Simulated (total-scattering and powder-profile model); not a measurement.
# Reading crystallite size from peak widths: LiCoPO₄

LiCoPO₄ (space group Pnma, No. 62), a = 10.216 Å, b = 5.916 Å and c = 4.702 Å. The lines were simulated for Mo Kα₁ and Kα₂ radiation with everything equal but the crystallites: large ones, ones of 100 nm and 8 nm, and ones with a microstrain of 0.4 %. The left panel shows the shape that the simulation gives one line, without its neighbours; the right one shows the widths of all lines. All widths are those of the Kα₁ line alone; the Kα₂ line beside it widens the peak that is measured.

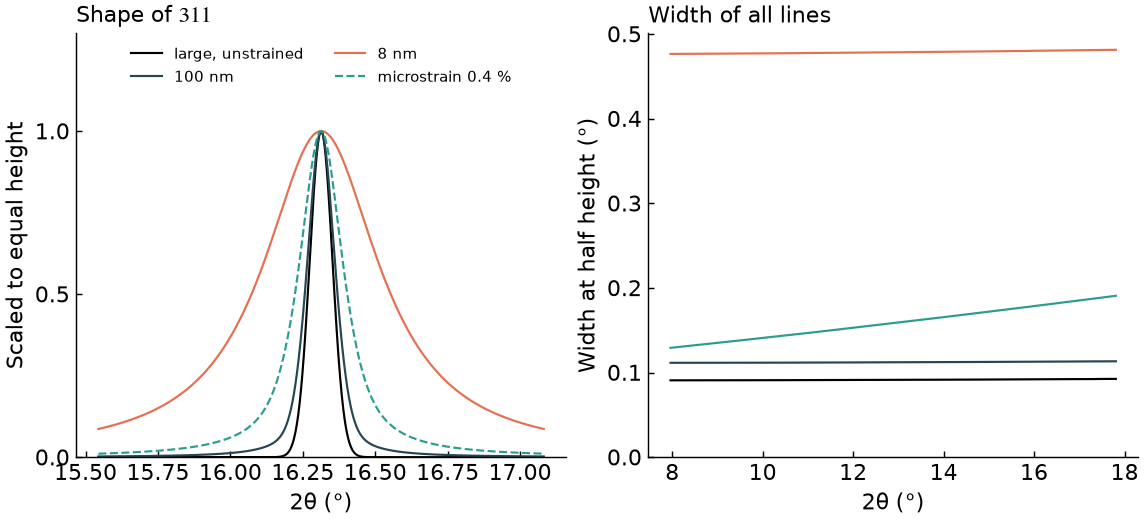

(311) at 16.3° is 0.092° wide for large, unstrained crystallites, which is the instrument's share, and 0.480° for crystallites of 8 nm. Scherrer's formula D = 0.9λ/(β cos θ), with the difference of 0.388° as β, gives 9.5 nm against the 8 nm put in; the two widths don't simply add, since the instrument's part is Gaussian and that of the size Lorentzian. Microstrain, a spread of the lattice constants, broadens lines by 4ε tan θ and so acts most at high angles (0.129° to 0.191° wide over this range at 0.4 %), while the size broadens them by 1/cos θ, nearly evenly at low angles. That difference tells the two apart.
